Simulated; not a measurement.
# Atomic motion in the optical modes of TiSe₂

TiSe₂, trigonal, space group P3̄m1 (No. 164), with a = 3.540 Å and c = 6.730 Å. Drawn are two of the zone-centre modes. The arrows give direction and relative size of each atom's displacement. Modes computed with PBE by linear response (a plane-wave cutoff of 420 eV and 18 × 18 × 8 k-points), at the computed lattice constants.

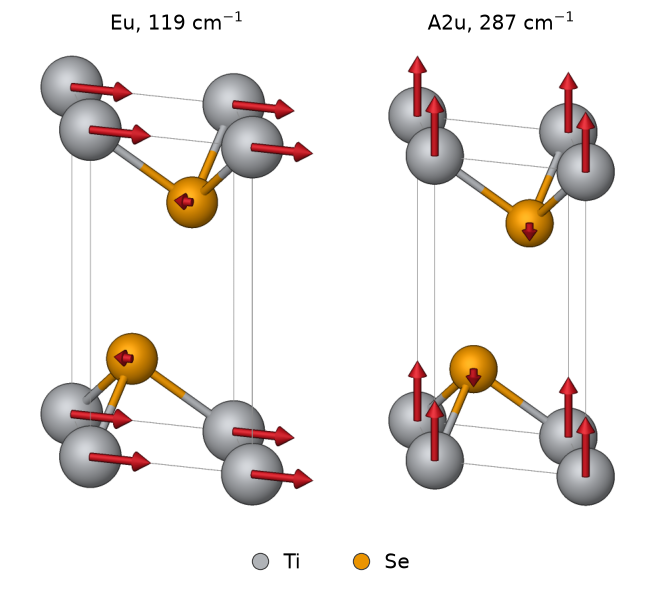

The Eu mode at 119 cm⁻¹ is twofold, so the motion can also point elsewhere; in it Ti has 77 % of the kinetic energy. The A2u mode at 287 cm⁻¹: Ti has 77 % of the kinetic energy.

Its layers are held together partly by dispersion forces, which PBE leaves out, so spacings and soft modes between them are uncertain. Below a transition temperature real TiSe₂ is distorted by a charge-density wave; this is the undistorted cell.

Cost of the run (DFPT phonons, PBE, TiSe2, 3 atoms, k-mesh 18×18×8, cutoff 420 eV): 2.5 min of wall time on 4 threads of Intel Xeon at 2.70GHz, shared host.
